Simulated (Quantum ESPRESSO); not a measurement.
# X-ray emission from the valence band of RbBr

RbBr (space group Fm3̄m, No. 225), with a = 6.854 Å. A PBE calculation with spin–orbit coupling by Quantum ESPRESSO (a plane-wave cutoff of 626 eV and 8 × 8 × 8 k-points). Each emission line was made from the density of states around the emitting atom, broadened by 0.3 eV (Gaussian, full width), by the core hole's lifetime and by 0.05 eV more for each eV of depth, for the lifetime of the hole that is left in the band, without transition matrix elements; energies count from the valence-band top, not from the core level.

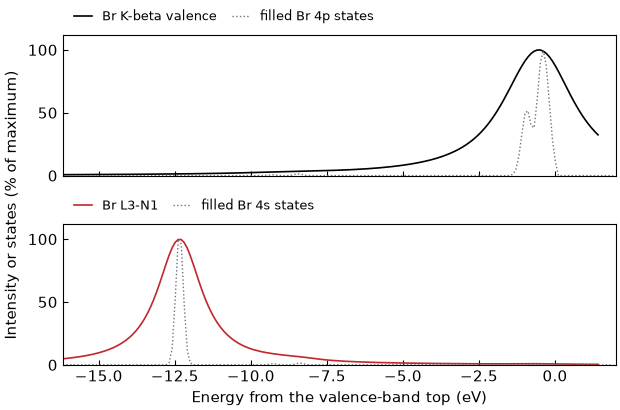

Maxima of at least 15 % of a line's height: Br K-beta valence at −0.5 eV; Br L3-N1 at −12.4 eV. Each line shows only some of the states around its own atom: Br K-beta valence the p states of Br; Br L3-N1 the s states of Br.

Wall times in the study that this comes from, which may hold more runs than are used here (PBE, spin-orbit, RbBr, 2 atoms, k-mesh 8×8×8, cutoff 625.9 eV), all on 4 MPI ranks of AMD EPYC 9B45 (Zen 5), shared host:

| program | run | wall time |
| --- | --- | --- |
| Quantum ESPRESSO's pw.x | SCF | 9.7 s |
| Quantum ESPRESSO's projwfc.x | projections | 1.3 s |

Each time is that of one step. Some steps read the files of earlier runs, which need not all be listed here.

[This study's Quantum ESPRESSO runs used version 7.5.]
